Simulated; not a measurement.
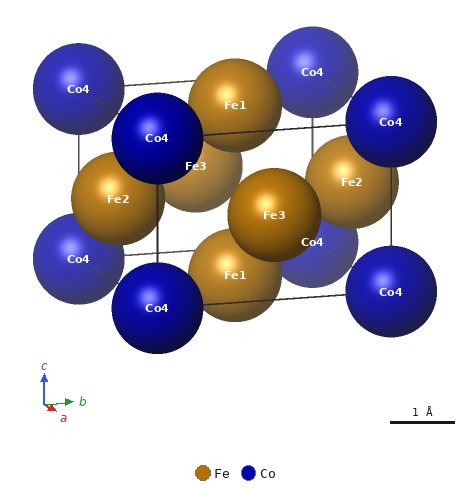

*The starting structure (spheres-only view of the cell of the calculation, seen slightly off an axis; atoms are numbered from 1 in the order of the input). An atom can appear more than once, as a periodic image.*

# Geometry relaxation of Fe$_{3}$Co (part 1 of 2)

- system: Fe$_{3}$Co (4 atoms in the cell)
- method: DFT LDA, scalar-relativistic, plane waves, PAW, spin-polarised

The structure derives from a Materials Project entry. Figures and captions count atoms from 1; the log counts them from 0 in places.

## Input
```yaml
crystal:
  lattice:
    - [3.9132707408, 0.0, 0.0]
    - [0.0, 3.9132707408, 0.0]
    - [0.0, 0.0, 2.7552558565]
  atoms:
    - { symbol: Fe, position: [0.5, 0.5, 0.0], spin: 2.32 }
    - { symbol: Fe, position: [0.5, 0.0, 0.5], spin: 2.65 }
    - { symbol: Fe, position: [0.0, 0.5, 0.5], spin: 2.65 }
    - { symbol: Co, position: [0.0, 0.0, 0.0], spin: 1.9 }
basis:
  ecutwfc: 420
kpoints:
  mp_grid: { grid: [12, 12, 16] }
hamiltonian:
  xc: lda
scf:
  occupations: { method: gaussian, width: 0.1 }
output:
  forces: true
  stress: true
  eigenvalues: true
  populations: true
  write_density: true
  write_potential: true
  elf: true
  volumetric_format: npy
magnetization:
  spin_polarized: true
relax:
  adjacent_minimum: "off"
  f_tol: 0.005
  max_steps: 80
  cell: { stress_tol: 0.05 }
```

Hardware: 2 threads of Intel Xeon @ 2.50GHz (Skylake/Cascade Lake), 189 GiB of memory available, shared host.

Run as:
```bash
dft run input.yaml --threads 2 --pin off --max-ram 6144MiB --backend cpu --events-out ev --progress --plain --runs-dir out
```

## What the program printed
```
Engine: dft, x86_64-unknown-linux-gnu
Pseudopotentials: kind: paw
Pseudopotential: Fe, paw, valence charge 16, recommended cutoff 420 eV (normal), Fe.paw
Pseudopotential: Co, paw, valence charge 17, recommended cutoff 420 eV (normal), Co.paw
Functional definition: SPW92
  exchange = slater_x
  correlation = pw_c
Crystal: 4 atoms, lattice volume = 42.193 Å³
Basis set: ecut = 420 eV, 825 PW (Γ)
Bands: 45, of which v1, the nominal top of the filled ones, is band 33 counted from 1 (32 counted from 0)
Symmetry: 16 space group operations
Space group: P4/mmm (ITA 123), of the structure as read, at distance tolerance 3.5e-5 Å
Magnetic group: BNS 123.339 (UNI 999), of the structure as read, at distance tolerance 3.5e-5 Å
k-points: 252 of 2304
Non-local potential: Fe, projectors of the file, l = 0: 3, l = 1: 2, l = 2: 3, l = 3: 1
Non-local potential: Co, projectors of the file, l = 0: 3, l = 1: 2, l = 2: 3, l = 3: 1
PAW form: soft (Blöchl's): semilocal exchange-correlation on the pseudo side does not see the compensation charge
PAW frozen core: Fe, regenerated for the run's functional, and the local potential with it (the file was generated under x = pbe(κ = 0.804, μ = 0.2195149727645171), c = pbe(β = 0.06672455060314922))
PAW frozen core: Co, regenerated for the run's functional, and the local potential with it (the file was generated under x = pbe(κ = 0.804, μ = 0.2195149727645171), c = pbe(β = 0.06672455060314922))
PAW one-centre angular grid: Fe, 590 points (default); XC on 64 Gauss nodes
PAW one-centre angular grid: Co, 590 points (default); XC on 64 Gauss nodes
Initial density: superposition of atomic densities (chi_scale 0.1, normalization cell)
Starting moments: Σ|m| = 9.52 μB on 4 of 4 sites
Initial wavefunctions: pseudopotential atomic-orbital guess
Functional: x = slater, c = lda
SCF iter   1: F=—  HF=-18322.337373 eV  |F-HF|=—  |Δ(HF+E_count)|=         —  Δρ=9.91e-2 (↑6.91e-2 ↓9.91e-2)  dr2=6.71e0  dr2_m=3.20e-1  M=8.660 μB ∫|m|=8.732 μB  β_m=0.30  ethr=3.10e-3  ⟨swp⟩=5.4  Hψ=73099  notcnv=0  defer=213
Mixer restart at iter 1: flushing history
preconditioner: auto → Kerker (q_TF=auto, 2.932 Å⁻¹)  [metal: Δε(μ)=0.001 eV  Ē_g=8.506 eV  σ=0.100 eV  W_gap=0.01  n_scr=18 (ndim 8)  ℏωp=32.8 eV  f_vac=0.000  D(μ)=3.29/eV (n_scr^D=38)]
spin=Collinear: Kerker preconditioning applied to the charge; magnetization (m = ρ↑ − ρ↓) channel mixes plain (no charge-response kernel on spin).
SCF iter   2: F=—  HF=-18320.092656 eV  |F-HF|=—  |Δ(HF+E_count)|=    2.24e0  Δρ=4.86e-2 (↑1.55e-2 ↓4.86e-2)  dr2=8.14e-1  dr2_m=2.36e-1  M=8.777 μB ∫|m|=8.890 μB  β_m=0.38  ethr=3.10e-3  ⟨swp⟩=2.8  Hψ=40451  notcnv=0  defer=1875
SCF iter   3: F=—  HF=-18321.207281 eV  |F-HF|=—  |Δ(HF+E_count)|=    1.11e0  Δρ=1.70e-2 (↑1.70e-2 ↓1.62e-2)  dr2=2.68e-2  dr2_m=8.86e-2  M=8.772 μB ∫|m|=8.942 μB  β_m=0.59  ethr=1.25e-3  ⟨swp⟩=2.2  Hψ=30473  notcnv=0  defer=1882
SCF iter   4: F=—  HF=-18322.351401 eV  |F-HF|=—  |Δ(HF+E_count)|=         —  Δρ=1.38e-2 (↑1.38e-2 ↓1.38e-2)  dr2=1.55e-1  dr2_m=1.42e-2  M=8.720 μB ∫|m|=8.936 μB  β_m=0.59  ethr=4.12e-5  ⟨swp⟩=2.5  Hψ=46273  notcnv=0  defer=1891
Mixer restart at iter 4: flushing history
SCF iter   5: F=—  HF=-18322.516416 eV  |F-HF|=—  |Δ(HF+E_count)|=   1.65e-1  Δρ=7.32e-3 (↑7.32e-3 ↓3.17e-3)  dr2=2.27e-2  dr2_m=2.82e-3  M=8.694 μB ∫|m|=8.920 μB  β_m=0.59  ethr=4.12e-5  ⟨swp⟩=2.3  Hψ=45791  notcnv=0  defer=1891
SCF iter   6: F=—  HF=-18322.537461 eV  |F-HF|=—  |Δ(HF+E_count)|=   2.10e-2  Δρ=6.07e-3 (↑4.37e-3 ↓6.07e-3)  dr2=3.09e-2  dr2_m=1.20e-3  M=8.688 μB ∫|m|=8.917 μB  β_m=0.64  ethr=3.50e-5  ⟨swp⟩=2.0  Hψ=45512  notcnv=0  defer=1901
SCF iter   7: F=—  HF=-18322.546355 eV  |F-HF|=—  |Δ(HF+E_count)|=   8.89e-3  Δρ=1.60e-3 (↑1.34e-3 ↓1.60e-3)  dr2=1.60e-3  dr2_m=1.11e-4  M=8.679 μB ∫|m|=8.914 μB  β_m=0.70  ethr=3.50e-5  ⟨swp⟩=2.0  Hψ=43464  notcnv=0  defer=1896
SCF iter   8: F=—  HF=-18322.547360 eV  |F-HF|=—  |Δ(HF+E_count)|=   1.01e-3  Δρ=1.83e-3 (↑1.83e-3 ↓1.58e-3)  dr2=1.65e-3  dr2_m=2.96e-4  M=8.667 μB ∫|m|=8.901 μB  β_m=0.70  ethr=2.46e-6  ⟨swp⟩=2.0  Hψ=39250  notcnv=0  defer=1901
SCF iter   9: F=—  HF=-18322.547214 eV  |F-HF|=—  |Δ(HF+E_count)|=   1.46e-4  Δρ=6.91e-4 (↑6.91e-4 ↓3.60e-4)  dr2=3.23e-4  dr2_m=3.20e-5  M=8.676 μB ∫|m|=8.910 μB  β_m=0.79  ethr=2.46e-6  ⟨swp⟩=2.0  Hψ=39116  notcnv=0  defer=1900
SCF iter  10: F=—  HF=-18322.547413 eV  |F-HF|=—  |Δ(HF+E_count)|=   1.99e-4  Δρ=2.49e-4 (↑2.49e-4 ↓1.70e-4)  dr2=4.35e-5  dr2_m=4.14e-6  M=8.673 μB ∫|m|=8.907 μB  β_m=0.80  ethr=4.97e-7  ⟨swp⟩=2.0  Hψ=29135  notcnv=0  defer=1901
SCF iter  11: F=—  HF=-18322.547422 eV  |F-HF|=—  |Δ(HF+E_count)|=   9.57e-6  Δρ=1.65e-4 (↑7.36e-5 ↓1.65e-4)  dr2=1.46e-5  dr2_m=1.23e-6  M=8.672 μB ∫|m|=8.906 μB  β_m=0.90  ethr=6.69e-8  ⟨swp⟩=2.1  Hψ=31270  notcnv=0  defer=1901
SCF iter  12: F=—  HF=-18322.547425 eV  |F-HF|=—  |Δ(HF+E_count)|=   2.06e-6  Δρ=1.05e-4 (↑5.47e-5 ↓1.05e-4)  dr2=5.93e-6  dr2_m=7.41e-7  M=8.672 μB ∫|m|=8.906 μB  β_m=0.95  ethr=2.25e-8  ⟨swp⟩=2.2  Hψ=30033  notcnv=0  defer=1901
SCF iter  13: F=—  HF=-18322.547425 eV  |F-HF|=—  |Δ(HF+E_count)|=   1.43e-7  Δρ=2.88e-5 (↑2.88e-5 ↓2.11e-5)  dr2=5.91e-7  dr2_m=6.15e-8  M=8.672 μB ∫|m|=8.906 μB  β_m=0.97  ethr=9.12e-9  ⟨swp⟩=2.2  Hψ=30048  notcnv=0  defer=1901
SCF iter  14: F=—  HF=-18322.547425 eV  |F-HF|=—  |Δ(HF+E_count)|=   3.67e-8  Δρ=4.64e-6 (↑4.56e-6 ↓4.64e-6)  dr2=2.13e-8  dr2_m=1.64e-9  M=8.672 μB ∫|m|=8.906 μB  β_m=0.99  ethr=9.09e-10  ⟨swp⟩=2.0  Hψ=29843  notcnv=0  defer=1901
SCF iter  15: F=-18322.547425 eV  HF=-18322.547425 eV  |F-HF|=5.35e-9  |Δ(HF+E_count)|=   1.23e-9  Δρ=2.50e-6 (↑2.50e-6 ↓2.06e-6)  dr2=5.86e-9  dr2_m=3.89e-10  M=8.672 μB ∫|m|=8.906 μB  ethr=3.27e-11  ⟨swp⟩=10.6  Hψ=150287  notcnv=0
SCF 1 converged in 15 iterations: F = -18322.547425 eV  dr2 = 5.86e-9
  greatest PAW one-centre occupation: 1.003 electrons in one spin orbital (limit 2), on the Fe atom at site 2 (counted from 0), in its partial waves of l = 1
relax step   1: F+E_penalty+E_count = -18322.54742473 eV  Δ(F+E_penalty+E_count) = +0.000e0 eV  max|allowed force component| = 5.009e-29 eV/Å  Δτ_max = 0.0000 Å  P = +0.117 GPa  Ω = 42.193 Å³  (15 SCF iters, dr2 threshold 1.00e-7 eV, accepted)
Crystal: 4 atoms, lattice volume = 42.204 Å³
Initial density: handed on by an earlier stage of this run
Starting moments: Σ|m| = 9.52 μB on 4 of 4 sites; this step starts from the density that it was given
Initial wavefunctions: those handed on with the density
iter 1 solved again at ethr=5.59e-9 eV; its pass at ethr=3.10e-3 eV (dr2=3.63e-6 eV) is discarded
SCF iter   1: F=—  HF=-18322.547418 eV  |F-HF|=—  |Δ(HF+E_count)|=         —  Δρ=1.10e-4 (↑1.10e-4 ↓3.70e-5)  dr2=3.66e-6  dr2_m=1.37e-6  M=8.674 μB ∫|m|=8.908 μB  β_m=0.65  ethr=5.59e-9  ⟨swp⟩=2.0  Hψ=91042  notcnv=0
preconditioner: auto → none  [metal: Δε(μ)=0.002 eV  Ē_g=8.620 eV  σ=0.100 eV  W_gap=0.01  n_scr=4 (ndim 8)  ℏωp=32.8 eV  f_vac=0.000  D(μ)=2.73/eV (n_scr^D=30)]
SCF iter   2: F=—  HF=-18322.547417 eV  |F-HF|=—  |Δ(HF+E_count)|=   1.92e-7  Δρ=9.17e-5 (↑9.17e-5 ↓5.37e-5)  dr2=4.72e-6  dr2_m=1.76e-7  M=8.673 μB ∫|m|=8.907 μB  β_m=0.32  ethr=5.59e-9  ⟨swp⟩=2.0  Hψ=39204  notcnv=0
SCF iter   3: F=—  HF=-18322.547416 eV  |F-HF|=—  |Δ(HF+E_count)|=   1.23e-6  Δρ=1.87e-5 (↑1.42e-5 ↓1.87e-5)  dr2=1.69e-8  dr2_m=9.24e-8  M=8.673 μB ∫|m|=8.907 μB  β_m=0.56  ethr=5.59e-9  ⟨swp⟩=2.5  Hψ=35830  notcnv=0
SCF iter   4: F=—  HF=-18322.547417 eV  |F-HF|=—  |Δ(HF+E_count)|=   5.81e-7  Δρ=7.37e-6 (↑3.32e-6 ↓7.37e-6)  dr2=3.40e-8  dr2_m=2.68e-9  M=8.673 μB ∫|m|=8.907 μB  β_m=0.78  ethr=2.60e-11  ⟨swp⟩=2.1  Hψ=39588  notcnv=0
SCF iter   5: F=—  HF=-18322.547417 eV  |F-HF|=—  |Δ(HF+E_count)|=   2.16e-7  Δρ=1.36e-5 (↑1.36e-5 ↓2.46e-6)  dr2=7.47e-8  dr2_m=1.40e-8  M=8.673 μB ∫|m|=8.907 μB  β_m=0.58  ethr=2.60e-11  ⟨swp⟩=2.1  Hψ=39391  notcnv=0  recentre
SCF iter   6: F=—  HF=-18322.547417 eV  |F-HF|=—  |Δ(HF+E_count)|=   1.35e-8  Δρ=1.79e-6 (↑1.42e-6 ↓1.79e-6)  dr2=1.16e-9  dr2_m=6.02e-10  M=8.673 μB ∫|m|=8.907 μB  β_m=0.64  ethr=2.60e-11  ⟨swp⟩=2.0  Hψ=37887  notcnv=0
SCF iter   7: F=—  HF=-18322.547417 eV  |F-HF|=—  |Δ(HF+E_count)|=   6.45e-9  Δρ=1.05e-5 (↑4.02e-6 ↓1.05e-5)  dr2=7.54e-8  dr2_m=5.32e-9  M=8.673 μB ∫|m|=8.907 μB  β_m=0.64  ethr=1.78e-12  ⟨swp⟩=2.0  Hψ=39185  notcnv=0
SCF iter   8: F=-18322.547417 eV  HF=-18322.547417 eV  |F-HF|=1.09e-9  |Δ(HF+E_count)|=   4.15e-9  Δρ=1.52e-6 (↑9.18e-7 ↓1.52e-6)  dr2=1.31e-9  dr2_m=2.49e-10  M=8.673 μB ∫|m|=8.907 μB  ethr=1.78e-12  ⟨swp⟩=4.2  Hψ=112325  notcnv=0
SCF 2 converged in 8 iterations: F = -18322.547417 eV  dr2 = 1.31e-9
relax step   2: F+E_penalty+E_count = -18322.54741700 eV  Δ(F+E_penalty+E_count) = +7.726e-6 eV  max|allowed force component| = 2.051e-28 eV/Å  Δτ_max = 0.0000 Å  P = +0.051 GPa  Ω = 42.204 Å³  energy of the carried Pulay correction = -1.572e-5 eV  (8 SCF iters, dr2 threshold 6.90e-8 eV, accepted)
Crystal: 4 atoms, lattice volume = 42.213 Å³
iter 1 solved again at ethr=3.33e-9 eV; its pass at ethr=3.10e-3 eV (dr2=2.17e-6 eV) is discarded
SCF iter   1: F=—  HF=-18322.547407 eV  |F-HF|=—  |Δ(HF+E_count)|=         —  Δρ=8.52e-5 (↑8.52e-5 ↓2.89e-5)  dr2=2.18e-6  dr2_m=8.16e-7  M=8.675 μB ∫|m|=8.909 μB  β_m=0.65  ethr=3.33e-9  ⟨swp⟩=2.0  Hψ=91029  notcnv=0
preconditioner: auto → none  [metal: Δε(μ)=0.003 eV  Ē_g=8.618 eV  σ=0.100 eV  W_gap=0.01  n_scr=4 (ndim 8)  ℏωp=32.8 eV  f_vac=0.000  D(μ)=2.73/eV (n_scr^D=30)]
SCF iter   2: F=—  HF=-18322.547407 eV  |F-HF|=—  |Δ(HF+E_count)|=   1.07e-7  Δρ=7.09e-5 (↑7.09e-5 ↓4.17e-5)  dr2=2.83e-6  dr2_m=1.06e-7  M=8.674 μB ∫|m|=8.908 μB  β_m=0.32  ethr=3.33e-9  ⟨swp⟩=2.0  Hψ=39206  notcnv=0
SCF iter   3: F=—  HF=-18322.547406 eV  |F-HF|=—  |Δ(HF+E_count)|=   7.42e-7  Δρ=1.46e-5 (↑1.09e-5 ↓1.46e-5)  dr2=1.08e-8  dr2_m=5.55e-8  M=8.674 μB ∫|m|=8.908 μB  β_m=0.56  ethr=3.33e-9  ⟨swp⟩=2.5  Hψ=35846  notcnv=0
SCF iter   4: F=—  HF=-18322.547407 eV  |F-HF|=—  |Δ(HF+E_count)|=   3.47e-7  Δρ=5.82e-6 (↑2.57e-6 ↓5.82e-6)  dr2=2.10e-8  dr2_m=1.70e-9  M=8.674 μB ∫|m|=8.909 μB  β_m=0.78  ethr=1.66e-11  ⟨swp⟩=2.1  Hψ=39534  notcnv=0
SCF iter   5: F=—  HF=-18322.547407 eV  |F-HF|=—  |Δ(HF+E_count)|=   1.28e-7  Δρ=1.14e-5 (↑1.14e-5 ↓2.17e-6)  dr2=5.29e-8  dr2_m=9.67e-9  M=8.674 μB ∫|m|=8.909 μB  β_m=0.58  ethr=1.66e-11  ⟨swp⟩=2.1  Hψ=39401  notcnv=0  recentre
SCF iter   6: F=—  HF=-18322.547407 eV  |F-HF|=—  |Δ(HF+E_count)|=   7.27e-9  Δρ=1.55e-6 (↑1.38e-6 ↓1.55e-6)  dr2=7.02e-10  dr2_m=5.87e-10  M=8.674 μB ∫|m|=8.909 μB  β_m=0.66  ethr=1.66e-11  ⟨swp⟩=2.0  Hψ=37914  notcnv=0
SCF iter   7: F=—  HF=-18322.547407 eV  |F-HF|=—  |Δ(HF+E_count)|=  3.31e-10  Δρ=1.55e-6 (↑1.55e-6 ↓9.42e-7)  dr2=1.51e-9  dr2_m=1.37e-10  M=8.674 μB ∫|m|=8.909 μB  β_m=0.66  ethr=1.08e-12  ⟨swp⟩=2.0  Hψ=39184  notcnv=0
SCF iter   8: F=-18322.547407 eV  HF=-18322.547407 eV  |F-HF|=4.11e-10  |Δ(HF+E_count)|=  6.44e-10  Δρ=1.09e-6 (↑6.28e-7 ↓1.09e-6)  dr2=5.14e-10  dr2_m=1.71e-10  M=8.674 μB ∫|m|=8.909 μB  ethr=1.00e-12  ⟨swp⟩=3.5  Hψ=168387  notcnv=0
WARN: eigensolver did not converge (σ=↑ k=0): 3 band(s) unlocked after 105 sweeps at occupation × residual norm < 1.00e-8 eV (lowest unlocked band 9, counted from 0, weighed at 1.000 electrons; max residual 2.31e-8 eV among the unlocked bands, 5.86e-7 eV over every band, not weighted by occupation; other slots of this pass that fall short are told together in one closing line; warning suppressed for the rest of this close's residual-converged pass)
SCF 3 converged in 8 iterations: F = -18322.547407 eV  dr2 = 5.14e-10
  Residual-converged pass: ⟨swp⟩=1.4  Hψ=26307  notcnv=6  max |occ|·‖R‖ = 8.5e-7 eV (tolerance 1.0e-8 eV)  dr2=5.14e-10  dr2_m=1.71e-10  dr2_onsite=2.04e-10  max |Δocc| = 2.3e-13
relax step   3: F+E_penalty+E_count = -18322.54740693 eV  Δ(F+E_penalty+E_count) = +1.007e-5 eV  max|allowed force component| = 4.670e-28 eV/Å  Δτ_max = 0.0000 Å  P = -0.002 GPa  Ω = 42.213 Å³  energy of the carried Pulay correction = -2.772e-5 eV  (8 SCF iters, dr2 threshold 1.34e-8 eV, accepted)
Initial wavefunctions: pseudopotential atomic-orbital guess (no wavefunctions were taken with the density)
iter 1 solved again at ethr=6.79e-9 eV; its pass at ethr=3.10e-3 eV (dr2=4.41e-6 eV) is discarded
SCF iter   1: F=—  HF=-18322.547436 eV  |F-HF|=—  |Δ(HF+E_count)|=         —  Δρ=3.07e-6 (↑3.07e-6 ↓2.99e-6)  dr2=6.58e-9  dr2_m=4.13e-10  M=8.674 μB ∫|m|=8.909 μB  β_m=0.65  ethr=6.79e-9  ⟨swp⟩=4.4  Hψ=158947  notcnv=11
preconditioner: auto → none  [metal: Δε(μ)=0.003 eV  Ē_g=8.618 eV  σ=0.100 eV  W_gap=0.02  n_scr=4 (ndim 8)  ℏωp=32.8 eV  f_vac=0.000  D(μ)=2.73/eV (n_scr^D=30)]
SCF iter   2: F=—  HF=-18322.547436 eV  |F-HF|=—  |Δ(HF+E_count)|=   1.21e-7  Δρ=1.77e-6 (↑1.77e-6 ↓6.86e-7)  dr2=1.37e-9  dr2_m=1.72e-10  M=8.674 μB ∫|m|=8.909 μB  β_m=0.47  ethr=1.01e-11  ⟨swp⟩=2.6  Hψ=41460  notcnv=17
SCF iter   3: F=—  HF=-18322.547436 eV  |F-HF|=—  |Δ(HF+E_count)|=   1.51e-8  Δρ=1.14e-6 (↑1.14e-6 ↓7.66e-7)  dr2=6.36e-10  dr2_m=3.56e-11  M=8.674 μB ∫|m|=8.909 μB  β_m=0.44  ethr=2.11e-12  ⟨swp⟩=2.3  Hψ=39910  notcnv=13
SCF iter   4: F=—  HF=-18322.547436 eV  |F-HF|=—  |Δ(HF+E_count)|=  6.29e-10  Δρ=2.69e-7 (↑1.71e-7 ↓2.69e-7)  dr2=4.38e-11  dr2_m=7.13e-12  M=8.674 μB ∫|m|=8.909 μB  β_m=0.54  ethr=1.00e-12  ⟨swp⟩=2.2  Hψ=38985  notcnv=6
SCF iter   5: F=—  HF=-18322.547436 eV  |F-HF|=—  |Δ(HF+E_count)|=  2.91e-10  Δρ=2.33e-7 (↑2.33e-7 ↓1.95e-7)  dr2=2.57e-11  dr2_m=1.07e-11  M=8.674 μB ∫|m|=8.909 μB  β_m=0.71  ethr=1.00e-12  ⟨swp⟩=1.2  Hψ=23039  notcnv=3
SCF iter   6: F=—  HF=-18322.547436 eV  |F-HF|=—  |Δ(HF+E_count)|=  2.51e-10  Δρ=1.81e-7 (↑1.81e-7 ↓9.91e-8)  dr2=1.52e-11  dr2_m=4.39e-12  M=8.674 μB ∫|m|=8.909 μB  β_m=0.69  ethr=1.00e-12  ⟨swp⟩=2.2  Hψ=27458  notcnv=1
SCF iter   7: F=—  HF=-18322.547436 eV  |F-HF|=—  |Δ(HF+E_count)|=  3.64e-12  Δρ=1.67e-7 (↑1.67e-7 ↓6.25e-8)  dr2=1.50e-11  dr2_m=1.26e-12  M=8.674 μB ∫|m|=8.909 μB  β_m=0.56  ethr=1.00e-12  ⟨swp⟩=1.1  Hψ=22721  notcnv=0
SCF iter   8: F=-18322.547436 eV  HF=-18322.547436 eV  |F-HF|=7.28e-12  |Δ(HF+E_count)|=  1.09e-11  Δρ=1.03e-7 (↑5.65e-8 ↓1.03e-7)  dr2=7.45e-12  dr2_m=9.08e-13  M=8.674 μB ∫|m|=8.909 μB  ethr=1.00e-12  ⟨swp⟩=3.5  Hψ=143249  notcnv=2
WARN: eigensolver did not converge (σ=↑ k=0): 3 band(s) unlocked after 110 sweeps at occupation × residual norm < 1.00e-8 eV (lowest unlocked band 7, counted from 0, weighed at 1.000 electrons; max residual 1.94e-7 eV among the unlocked bands, 1.94e-7 eV over every band, not weighted by occupation; other slots of this pass that fall short are told together in one closing line; warning suppressed for the rest of this close's residual-converged pass)
SCF 4 converged in 8 iterations: F = -18322.547436 eV  dr2 = 7.45e-12
  Residual-converged pass: ⟨swp⟩=1.4  Hψ=26831  notcnv=11  max |occ|·‖R‖ = 2.7e-7 eV (tolerance 1.0e-8 eV)  dr2=7.45e-12  dr2_m=9.08e-13  dr2_onsite=1.71e-12  max |Δocc| = 3.6e-13
relax step   4: F+E_penalty+E_count = -18322.54743624 eV  Δ(F+E_penalty+E_count) = -2.931e-5 eV  max|allowed force component| = 2.808e-28 eV/Å  Δτ_max = 0.0000 Å  P = +0.001 GPa  Ω = 42.213 Å³  stress off target by 2.55e-3 GPa  SCF on the basis re-selected at this cell (its energy is not comparable with the rows above)  (8 SCF iters)
```

Cost: the LDA cell relaxation behind this (4 atoms in its input) needed 7.2 min of wall time on 2 threads of Intel Xeon at 2.5 GHz (Skylake/Cascade Lake). The machine was shared, and the program was a development build.
